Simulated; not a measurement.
# BSiNH (doublet): PBE, r2SCAN, PBE0, B3LYP, CAM-B3LYP over vertical spin and charge gaps and displaced geometries, cc-pVDZ, part 2 of 3

Gaussian basis; cc-pVDZ, all electrons in the functionals.

## Step 15: PBE0, charge 0, quartet

Input file in.yaml:

```yaml
crystal:
  periodic: [false, false, false]
  atoms:
    - {symbol: N, position_ang: [0.000000, 0.000000, 0.872300]}
    - {symbol: B, position_ang: [0.000000, 0.000000, -0.373400]}
    - {symbol: Si, position_ang: [0.000000, 0.000000, -2.364200]}
    - {symbol: H, position_ang: [0.000000, 0.000000, 1.865300]}
basis:
  gaussian: {orbitals: cc-pVDZ}
magnetization: {spin_polarized: true, initial_magnetization: 3}
hamiltonian: {xc: {name: PBE0}}
output: {orbitals: {seedname: orbitals}}
```

The run is started by

```
dft run in.yaml --threads 1 --pin off --events-out ev --progress --plain --max-ram 2393MiB
```

The program printed, cut to the lines that bear on the results:

```text
Functional definition: PBE0
  name "PBE0"
  cite "Adamo & Barone, J. Chem. Phys. 110, 6158 (1999) doi:10.1063/1.478522"
  cite "Perdew, Burke & Ernzerhof, Phys. Rev. Lett. 77, 3865 (1996) doi:10.1103/PhysRevLett.77.3865"
  parent pbe
[...]
498 factors; integrals over basis functions are off by at most 1.2e-3 eV
[...]
mean field -10050.38836608 eV, -369.3449600555 hartree, gradient 2.2e-5 eV, S^2 3.751476; 0 other end points of the search recorded, 0 dependent functions left out
reference -10050.38838774 eV, -369.3449608515 hartree; 15, 12 occupied and 36, 39 virtual orbitals, 498 factors
Total energy: -10050.38838774 eV, -369.3449608515 hartree
```

It took 4.3 s on 1 thread of Intel Xeon at 2.50GHz, shared host.

From the report: ⟨S²⟩ of the determinant 3.751 (pure quartet: 3.75).

From charge 0, doublet: +130.5 kJ/mol.

Orbitals, density, ELF and potential are computed afterwards from the orbital file.

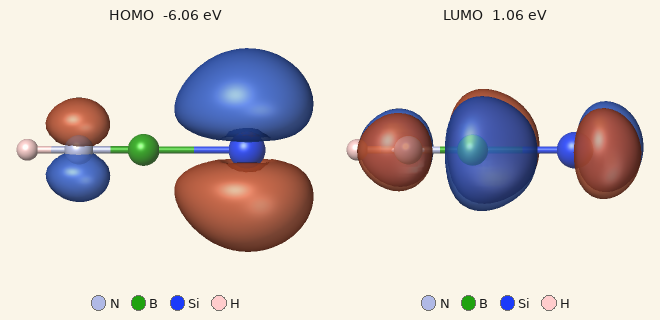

Frontier orbitals at PBE0/cc-pVDZ (alpha spin); each surface holds 70 % of the orbital's density, blue and red mark the sign.

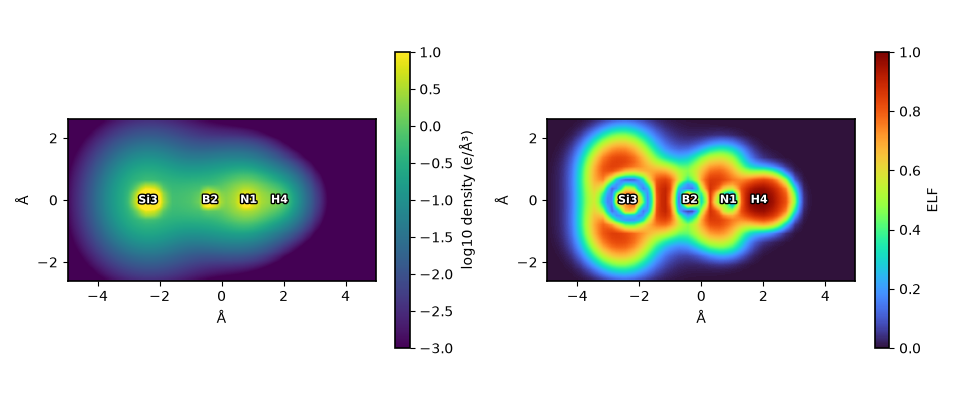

Density (left) and ELF (right) in a plane through or near 4 of the atoms.

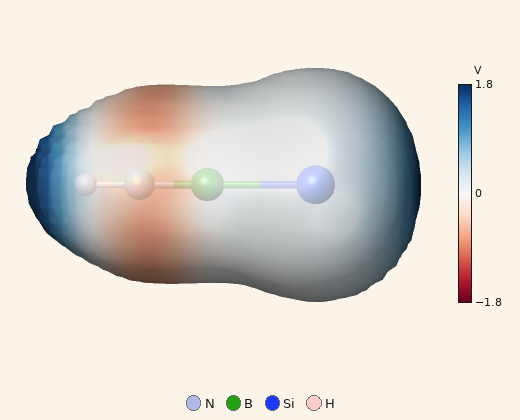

Electrostatic potential on the surface of density 0.002 e/bohr³; red is low, blue high. It runs from -0.78 V near N1 to 1.80 V near H4.

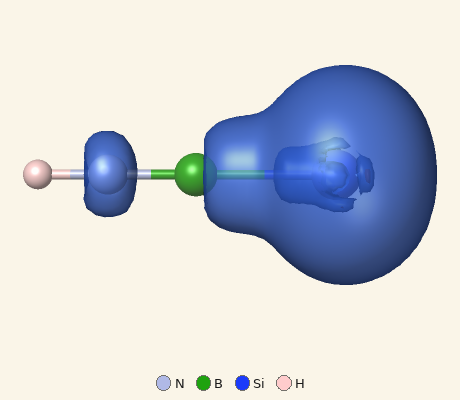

Spin density at ±0.06 e/Å³ (alpha excess blue, beta excess red).

## Step 16: PBE0, charge 1, singlet

Changes to in.yaml since step 15:

```diff
@@ -9,3 +9,4 @@
   gaussian: {orbitals: cc-pVDZ}
-magnetization: {spin_polarized: true, initial_magnetization: 3}
+total_charge: 1
+magnetization: {spin_polarized: true, initial_magnetization: 0}
 hamiltonian: {xc: {name: PBE0}}
```

Same command.

The program printed, cut to the lines that bear on the results:

```text
Functional definition: PBE0
  name "PBE0"
  cite "Adamo & Barone, J. Chem. Phys. 110, 6158 (1999) doi:10.1063/1.478522"
  cite "Perdew, Burke & Ernzerhof, Phys. Rev. Lett. 77, 3865 (1996) doi:10.1103/PhysRevLett.77.3865"
  parent pbe
[...]
498 factors; integrals over basis functions are off by at most 1.2e-3 eV
[...]
mean field -10043.83412782 eV, -369.1040962422 hartree, gradient 1.5e-5 eV, S^2 0.000000; 2 other end points of the search recorded, 0 dependent functions left out
reference -10043.83414989 eV, -369.1040970533 hartree; 13, 13 occupied and 38, 38 virtual orbitals, 498 factors
Total energy: -10043.83414989 eV, -369.1040970533 hartree
```

Run time: 4.7 s. Hardware: 1 thread of Intel Xeon at 2.50GHz, shared host.

From the report: ⟨S²⟩ of the determinant 0.000 (pure singlet: 0.00).

From charge 0, doublet: +762.9 kJ/mol.

## Step 17: PBE0, charge 1, triplet

Changes to in.yaml since step 16:

```diff
@@ -10,3 +10,3 @@
 total_charge: 1
-magnetization: {spin_polarized: true, initial_magnetization: 0}
+magnetization: {spin_polarized: true, initial_magnetization: 2}
 hamiltonian: {xc: {name: PBE0}}
```

Same command.

The program printed, cut to the lines that bear on the results:

```text
Functional definition: PBE0
  name "PBE0"
  cite "Adamo & Barone, J. Chem. Phys. 110, 6158 (1999) doi:10.1063/1.478522"
  cite "Perdew, Burke & Ernzerhof, Phys. Rev. Lett. 77, 3865 (1996) doi:10.1103/PhysRevLett.77.3865"
  parent pbe
[...]
498 factors; integrals over basis functions are off by at most 1.2e-3 eV
[...]
mean field -10042.02470649 eV, -369.0376012347 hartree, gradient 5.2e-5 eV, S^2 2.022372; 4 other end points of the search recorded, 0 dependent functions left out
reference -10042.02473032 eV, -369.0376021103 hartree; 14, 12 occupied and 37, 39 virtual orbitals, 498 factors
Total energy: -10042.02473032 eV, -369.0376021103 hartree
```

Wall time 6 s (1 thread of Intel Xeon at 2.50GHz, shared host).

From the report: ⟨S²⟩ of the determinant 2.022 (pure triplet: 2.00).

From charge 0, doublet: +937.5 kJ/mol.

The fields below are evaluated on a grid from the run's orbitals.

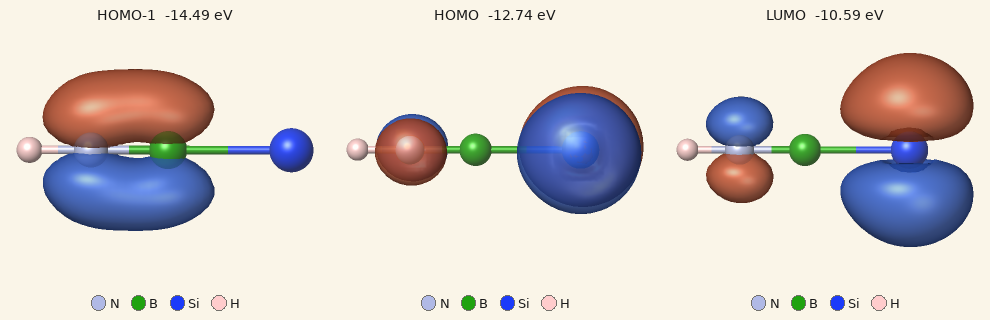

PBE0/cc-pVDZ orbitals (alpha spin) near the gap, drawn at the value that encloses 70 % of each; the two colours are the two signs.

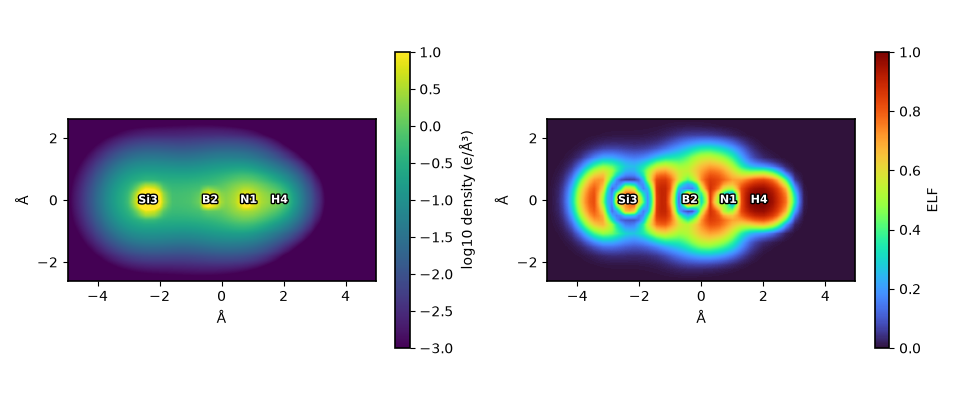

Density (left) and ELF (right) in a plane through or near 4 of the atoms.

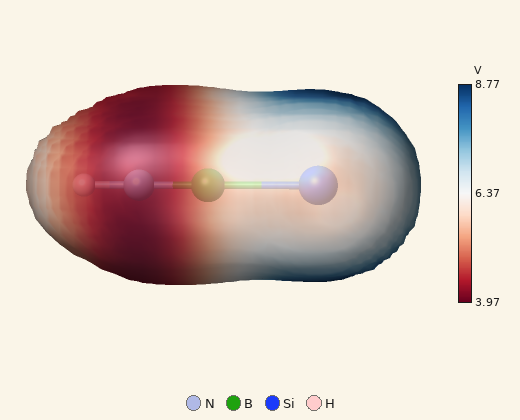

Electrostatic potential on the surface of density 0.002 e/bohr³; red is low, blue high. It runs from 3.97 V near N1 to 8.77 V near Si3.

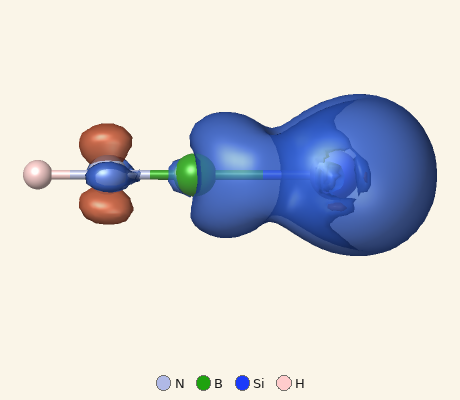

Spin density at ±0.05 e/Å³ (alpha excess blue, beta excess red).

## Step 18: PBE0, displaced geometry v1

Input file in.yaml:

```yaml
crystal:
  periodic: [false, false, false]
  atoms:
    - {symbol: N, position_ang: [0.002337, -0.001845, 0.894521]}
    - {symbol: B, position_ang: [0.001504, -0.017987, -0.362332]}
    - {symbol: Si, position_ang: [0.049468, 0.041323, -2.395745]}
    - {symbol: H, position_ang: [-0.053309, -0.021491, 1.863557]}
basis:
  gaussian: {orbitals: cc-pVDZ}
magnetization: {spin_polarized: true, initial_magnetization: 1}
hamiltonian: {xc: {name: PBE0}}
output: {forces: true, orbitals: {seedname: orbitals}}
```

Same command.

The program printed:

```text
Functional definition: PBE0
  name "PBE0"
  cite "Adamo & Barone, J. Chem. Phys. 110, 6158 (1999) doi:10.1063/1.478522"
  cite "Perdew, Burke & Ernzerhof, Phys. Rev. Lett. 77, 3865 (1996) doi:10.1103/PhysRevLett.77.3865"
  parent pbe
  parameter a = 0.25
  parameter kappa = 0.804
  parameter beta = 0.06672455060314922
  exchange = (1 - a)*pbe_x(kappa = kappa, mu = beta*pi^2/3) + a*exact_x
  correlation = pbe_c(beta = beta)
498 factors; integrals over basis functions are off by at most 1.2e-3 eV
mean field evaluation 1: about -10043.5734 eV, gradient 4.1e1 eV
mean field evaluation 2: about -9957.9072 eV, gradient 9.7e1 eV
mean field evaluation 4: about -10051.5607 eV, gradient 2.6e0 eV
mean field evaluation 8: about -10051.7125 eV, gradient 3.5e-1 eV
mean field evaluation 16: about -10051.7134 eV, gradient 8.5e-4 eV
mean field evaluation 32: about -10051.7134 eV, gradient 8.2e-5 eV
mean field evaluation 64: about -10051.7111 eV, gradient 3.9e-1 eV
mean field -10051.71342602 eV, -369.3936551103 hartree, gradient 2.9e-10 eV, S^2 0.756221; 4 other end points of the search recorded, 0 dependent functions left out
the calculation of the forces begins
reference -10051.71344746 eV, -369.3936558981 hartree; 14, 13 occupied and 37, 38 virtual orbitals, 498 factors
Total energy: -10051.71344746 eV, -369.3936558981 hartree
Atom 0 at     0.002337    -0.001845     0.894521 Å, force     0.046451    -0.016584    -1.974060 eV/Å
Atom 1 at     0.001504    -0.017987    -0.362332 Å, force     0.048148     0.067510    -0.025212 eV/Å
Atom 2 at     0.049468     0.041323    -2.395745 Å, force    -0.019623    -0.028498     0.414743 eV/Å
Atom 3 at    -0.053309    -0.021491     1.863557 Å, force    -0.074976    -0.022428     1.584529 eV/Å
Dipole moment:    -0.016720    -0.008389     0.116783 e Å
```

It took 22 s on 1 thread of Intel Xeon at 2.50GHz, shared host.

From the report: ⟨S²⟩ of the determinant 0.756 (pure doublet: 0.75).

From charge 0, doublet: +2.7 kJ/mol.

## Step 19: PBE0, displaced geometry v2

Input file in.yaml:

```yaml
crystal:
  periodic: [false, false, false]
  atoms:
    - {symbol: N, position_ang: [0.064568, 0.023749, 0.863141]}
    - {symbol: B, position_ang: [-0.100306, 0.032123, -0.370965]}
    - {symbol: Si, position_ang: [-0.023685, -0.000301, -2.369945]}
    - {symbol: H, position_ang: [0.059423, -0.055571, 1.877769]}
basis:
  gaussian: {orbitals: cc-pVDZ}
magnetization: {spin_polarized: true, initial_magnetization: 1}
hamiltonian: {xc: {name: PBE0}}
output: {forces: true, orbitals: {seedname: orbitals}}
```

Same command.

The program printed:

```text
Functional definition: PBE0
  name "PBE0"
  cite "Adamo & Barone, J. Chem. Phys. 110, 6158 (1999) doi:10.1063/1.478522"
  cite "Perdew, Burke & Ernzerhof, Phys. Rev. Lett. 77, 3865 (1996) doi:10.1103/PhysRevLett.77.3865"
  parent pbe
  parameter a = 0.25
  parameter kappa = 0.804
  parameter beta = 0.06672455060314922
  exchange = (1 - a)*pbe_x(kappa = kappa, mu = beta*pi^2/3) + a*exact_x
  correlation = pbe_c(beta = beta)
498 factors; integrals over basis functions are off by at most 1.2e-3 eV
mean field evaluation 1: about -10043.8218 eV, gradient 4.0e1 eV
mean field evaluation 2: about -9960.9481 eV, gradient 9.6e1 eV
mean field evaluation 4: about -10051.5543 eV, gradient 3.0e0 eV
mean field evaluation 8: about -10051.7171 eV, gradient 4.0e-1 eV
mean field evaluation 16: about -10051.7183 eV, gradient 2.4e-3 eV
mean field evaluation 32: about -10051.7184 eV, gradient 5.8e-5 eV
mean field evaluation 64: about -10051.6889 eV, gradient 4.0e-1 eV
mean field -10051.71839006 eV, -369.3938375352 hartree, gradient 6.4e-9 eV, S^2 0.756235; 4 other end points of the search recorded, 0 dependent functions left out
the calculation of the forces begins
reference -10051.71841143 eV, -369.3938383207 hartree; 14, 13 occupied and 37, 38 virtual orbitals, 498 factors
Total energy: -10051.71841143 eV, -369.3938383207 hartree
Atom 0 at     0.064568     0.023749     0.863141 Å, force    -0.095131    -0.081449     1.642313 eV/Å
Atom 1 at    -0.100306     0.032123    -0.370965 Å, force     0.117304     0.002860    -0.752724 eV/Å
Atom 2 at    -0.023685    -0.000301    -2.369945 Å, force    -0.069819     0.002911    -0.007515 eV/Å
Atom 3 at     0.059423    -0.055571     1.877769 Å, force     0.047646     0.075679    -0.882074 eV/Å
Dipole moment:    -0.025337    -0.021037     0.168927 e Å
```

It took 15 s on 1 thread of Intel Xeon at 2.50GHz, shared host.

From the report: ⟨S²⟩ of the determinant 0.756 (pure doublet: 0.75).

From charge 0, doublet: +2.2 kJ/mol.

## Step 20: B3LYP, charge 0, doublet

Input file in.yaml:

```yaml
crystal:
  periodic: [false, false, false]
  atoms:
    - {symbol: N, position_ang: [0.000000, 0.000000, 0.872300]}
    - {symbol: B, position_ang: [0.000000, 0.000000, -0.373400]}
    - {symbol: Si, position_ang: [0.000000, 0.000000, -2.364200]}
    - {symbol: H, position_ang: [0.000000, 0.000000, 1.865300]}
basis:
  gaussian: {orbitals: cc-pVDZ}
magnetization: {spin_polarized: true, initial_magnetization: 1}
hamiltonian: {xc: {name: B3LYP}}
```

Launched as before.

The program printed, cut to the lines that bear on the results:

```text
Functional definition: B3LYP
  name "B3LYP"
  cite "Stephens, Devlin, Chabalowski & Frisch, J. Phys. Chem. 98, 11623 (1994) doi:10.1021/j100096a001"
  cite "Becke, Phys. Rev. A 38, 3098 (1988) doi:10.1103/PhysRevA.38.3098"
  cite "Lee, Yang & Parr, Phys. Rev. B 37, 785 (1988) doi:10.1103/PhysRevB.37.785"
  cite "Vosko, Wilk & Nusair, Can. J. Phys. 58, 1200 (1980) doi:10.1139/p80-159"
[...]
498 factors; integrals over basis functions are off by at most 1.2e-3 eV
[...]
mean field -10058.41927147 eV, -369.6400903851 hartree, gradient 4.9e-6 eV, S^2 0.754575; 2 other end points of the search recorded, 0 dependent functions left out
reference -10058.41946810 eV, -369.6400976110 hartree; 14, 13 occupied and 37, 38 virtual orbitals, 498 factors
Total energy: -10058.41946810 eV, -369.6400976110 hartree
```

It took 7.5 s on 1 thread of Intel Xeon at 2.50GHz, shared host.

From the report: ⟨S²⟩ of the determinant 0.755 (pure doublet: 0.75).

## Step 21: B3LYP, charge 0, quartet

Changes to in.yaml since step 20:

```diff
@@ -9,3 +9,3 @@
   gaussian: {orbitals: cc-pVDZ}
-magnetization: {spin_polarized: true, initial_magnetization: 1}
+magnetization: {spin_polarized: true, initial_magnetization: 3}
 hamiltonian: {xc: {name: B3LYP}}
```

Launched as before.

The program printed, cut to the lines that bear on the results:

```text
Functional definition: B3LYP
  name "B3LYP"
  cite "Stephens, Devlin, Chabalowski & Frisch, J. Phys. Chem. 98, 11623 (1994) doi:10.1021/j100096a001"
  cite "Becke, Phys. Rev. A 38, 3098 (1988) doi:10.1103/PhysRevA.38.3098"
  cite "Lee, Yang & Parr, Phys. Rev. B 37, 785 (1988) doi:10.1103/PhysRevB.37.785"
  cite "Vosko, Wilk & Nusair, Can. J. Phys. 58, 1200 (1980) doi:10.1139/p80-159"
[...]
498 factors; integrals over basis functions are off by at most 1.2e-3 eV
[...]
mean field -10056.77537372 eV, -369.5796782571 hartree, gradient 3.4e-5 eV, S^2 3.751565; 0 other end points of the search recorded, 0 dependent functions left out
reference -10056.77556176 eV, -369.5796851673 hartree; 15, 12 occupied and 36, 39 virtual orbitals, 498 factors
Total energy: -10056.77556176 eV, -369.5796851673 hartree
```

Wall time 4.1 s (1 thread of Intel Xeon at 2.50GHz, shared host).

From the report: ⟨S²⟩ of the determinant 3.752 (pure quartet: 3.75).

From charge 0, doublet: +158.6 kJ/mol.

## Step 22: B3LYP, charge 1, singlet

Changes to in.yaml since step 21:

```diff
@@ -9,3 +9,4 @@
   gaussian: {orbitals: cc-pVDZ}
-magnetization: {spin_polarized: true, initial_magnetization: 3}
+total_charge: 1
+magnetization: {spin_polarized: true, initial_magnetization: 0}
 hamiltonian: {xc: {name: B3LYP}}
```

Same command.

The program printed, cut to the lines that bear on the results:

```text
Functional definition: B3LYP
  name "B3LYP"
  cite "Stephens, Devlin, Chabalowski & Frisch, J. Phys. Chem. 98, 11623 (1994) doi:10.1021/j100096a001"
  cite "Becke, Phys. Rev. A 38, 3098 (1988) doi:10.1103/PhysRevA.38.3098"
  cite "Lee, Yang & Parr, Phys. Rev. B 37, 785 (1988) doi:10.1103/PhysRevB.37.785"
  cite "Vosko, Wilk & Nusair, Can. J. Phys. 58, 1200 (1980) doi:10.1139/p80-159"
[...]
498 factors; integrals over basis functions are off by at most 1.2e-3 eV
[...]
mean field -10050.64215359 eV, -369.3542865744 hartree, gradient 1.8e-5 eV, S^2 0.000000; 2 other end points of the search recorded, 0 dependent functions left out
reference -10050.64235147 eV, -369.3542938466 hartree; 13, 13 occupied and 38, 38 virtual orbitals, 498 factors
Total energy: -10050.64235147 eV, -369.3542938466 hartree
```

Wall time 5 s (1 thread of Intel Xeon at 2.50GHz, shared host).

From the report: ⟨S²⟩ of the determinant 0.000 (pure singlet: 0.00).

From charge 0, doublet: +750.4 kJ/mol.

## Step 23: B3LYP, charge 1, triplet

Changes to in.yaml since step 22:

```diff
@@ -10,3 +10,3 @@
 total_charge: 1
-magnetization: {spin_polarized: true, initial_magnetization: 0}
+magnetization: {spin_polarized: true, initial_magnetization: 2}
 hamiltonian: {xc: {name: B3LYP}}
```

Same command.

The program printed, cut to the lines that bear on the results:

```text
Functional definition: B3LYP
  name "B3LYP"
  cite "Stephens, Devlin, Chabalowski & Frisch, J. Phys. Chem. 98, 11623 (1994) doi:10.1021/j100096a001"
  cite "Becke, Phys. Rev. A 38, 3098 (1988) doi:10.1103/PhysRevA.38.3098"
  cite "Lee, Yang & Parr, Phys. Rev. B 37, 785 (1988) doi:10.1103/PhysRevB.37.785"
  cite "Vosko, Wilk & Nusair, Can. J. Phys. 58, 1200 (1980) doi:10.1139/p80-159"
[...]
498 factors; integrals over basis functions are off by at most 1.2e-3 eV
[...]
mean field -10048.62011237 eV, -369.2799779301 hartree, gradient 6.0e-6 eV, S^2 2.012615; 8 other end points of the search recorded, 0 dependent functions left out
reference -10048.62030829 eV, -369.2799851303 hartree; 14, 12 occupied and 37, 39 virtual orbitals, 498 factors
Total energy: -10048.62030829 eV, -369.2799851303 hartree
```

Run time: 12 s. Hardware: 1 thread of Intel Xeon at 2.50GHz, shared host.

From the report: ⟨S²⟩ of the determinant 2.013 (pure triplet: 2.00).

From charge 0, doublet: +945.5 kJ/mol.

## Step 24: B3LYP, displaced geometry v1

Input file in.yaml:

```yaml
crystal:
  periodic: [false, false, false]
  atoms:
    - {symbol: N, position_ang: [0.002337, -0.001845, 0.894521]}
    - {symbol: B, position_ang: [0.001504, -0.017987, -0.362332]}
    - {symbol: Si, position_ang: [0.049468, 0.041323, -2.395745]}
    - {symbol: H, position_ang: [-0.053309, -0.021491, 1.863557]}
basis:
  gaussian: {orbitals: cc-pVDZ}
magnetization: {spin_polarized: true, initial_magnetization: 1}
hamiltonian: {xc: {name: B3LYP}}
```

Launched as before.

The program printed, cut to the lines that bear on the results:

```text
Functional definition: B3LYP
  name "B3LYP"
  cite "Stephens, Devlin, Chabalowski & Frisch, J. Phys. Chem. 98, 11623 (1994) doi:10.1021/j100096a001"
  cite "Becke, Phys. Rev. A 38, 3098 (1988) doi:10.1103/PhysRevA.38.3098"
  cite "Lee, Yang & Parr, Phys. Rev. B 37, 785 (1988) doi:10.1103/PhysRevB.37.785"
  cite "Vosko, Wilk & Nusair, Can. J. Phys. 58, 1200 (1980) doi:10.1139/p80-159"
[...]
498 factors; integrals over basis functions are off by at most 1.2e-3 eV
[...]
mean field -10058.39369673 eV, -369.6391505308 hartree, gradient 8.8e-6 eV, S^2 0.754554; 5 other end points of the search recorded, 0 dependent functions left out
reference -10058.39389131 eV, -369.6391576814 hartree; 14, 13 occupied and 37, 38 virtual orbitals, 498 factors
Total energy: -10058.39389131 eV, -369.6391576814 hartree
```

It took 18 s on 1 thread of Intel Xeon at 2.50GHz, shared host.

From the report: ⟨S²⟩ of the determinant 0.755 (pure doublet: 0.75).

From charge 0, doublet: +2.5 kJ/mol.

## Step 25: B3LYP, displaced geometry v2

Input file in.yaml:

```yaml
crystal:
  periodic: [false, false, false]
  atoms:
    - {symbol: N, position_ang: [0.064568, 0.023749, 0.863141]}
    - {symbol: B, position_ang: [-0.100306, 0.032123, -0.370965]}
    - {symbol: Si, position_ang: [-0.023685, -0.000301, -2.369945]}
    - {symbol: H, position_ang: [0.059423, -0.055571, 1.877769]}
basis:
  gaussian: {orbitals: cc-pVDZ}
magnetization: {spin_polarized: true, initial_magnetization: 1}
hamiltonian: {xc: {name: B3LYP}}
```

Launched as before.

The program printed, cut to the lines that bear on the results:

```text
Functional definition: B3LYP
  name "B3LYP"
  cite "Stephens, Devlin, Chabalowski & Frisch, J. Phys. Chem. 98, 11623 (1994) doi:10.1021/j100096a001"
  cite "Becke, Phys. Rev. A 38, 3098 (1988) doi:10.1103/PhysRevA.38.3098"
  cite "Lee, Yang & Parr, Phys. Rev. B 37, 785 (1988) doi:10.1103/PhysRevB.37.785"
  cite "Vosko, Wilk & Nusair, Can. J. Phys. 58, 1200 (1980) doi:10.1139/p80-159"
[...]
498 factors; integrals over basis functions are off by at most 1.2e-3 eV
[...]
mean field -10058.39876176 eV, -369.6393366672 hartree, gradient 5.5e-6 eV, S^2 0.754566; 5 other end points of the search recorded, 0 dependent functions left out
reference -10058.39895690 eV, -369.6393438385 hartree; 14, 13 occupied and 37, 38 virtual orbitals, 498 factors
Total energy: -10058.39895690 eV, -369.6393438385 hartree
```

Wall time 16 s (1 thread of Intel Xeon at 2.50GHz, shared host).

From the report: ⟨S²⟩ of the determinant 0.755 (pure doublet: 0.75).

From charge 0, doublet: +2.0 kJ/mol.

## Step 26: CAM-B3LYP, charge 0, doublet

Input file in.yaml:

```yaml
crystal:
  periodic: [false, false, false]
  atoms:
    - {symbol: N, position_ang: [0.000000, 0.000000, 0.872300]}
    - {symbol: B, position_ang: [0.000000, 0.000000, -0.373400]}
    - {symbol: Si, position_ang: [0.000000, 0.000000, -2.364200]}
    - {symbol: H, position_ang: [0.000000, 0.000000, 1.865300]}
basis:
  gaussian: {orbitals: cc-pVDZ}
magnetization: {spin_polarized: true, initial_magnetization: 1}
hamiltonian: {xc: {name: CAM-B3LYP}}
```

The command is unchanged.

The program printed, cut to the lines that bear on the results:

```text
Functional definition: CAM-B3LYP
  name "CAM-B3LYP"
  cite "Yanai, Tew & Handy, Chem. Phys. Lett. 393, 51 (2004) doi:10.1016/j.cplett.2004.06.011"
  cite "Iikura, Tsuneda, Yanai & Hirao, J. Chem. Phys. 115, 3540 (2001) doi:10.1063/1.1383587"
  cite "Becke, Phys. Rev. A 38, 3098 (1988) doi:10.1103/PhysRevA.38.3098"
  cite "Lee, Yang & Parr, Phys. Rev. B 37, 785 (1988) doi:10.1103/PhysRevB.37.785"
[...]
498 factors; integrals over basis functions are off by at most 1.2e-3 eV
162 factors; integrals over basis functions are off by at most 2.2e-5 eV
[...]
mean field -10056.68513888 eV, -369.5763621877 hartree, gradient 2.1e-5 eV, S^2 0.755730; 1 other end points of the search recorded, 0 dependent functions left out
reference -10056.68523466 eV, -369.5763657077 hartree; 14, 13 occupied and 37, 38 virtual orbitals, 498 factors
Total energy: -10056.68523466 eV, -369.5763657077 hartree
```

Wall time 6 s (1 thread of Intel Xeon at 2.50GHz, shared host).

From the report: ⟨S²⟩ of the determinant 0.756 (pure doublet: 0.75).

[end of part 2 of 3]
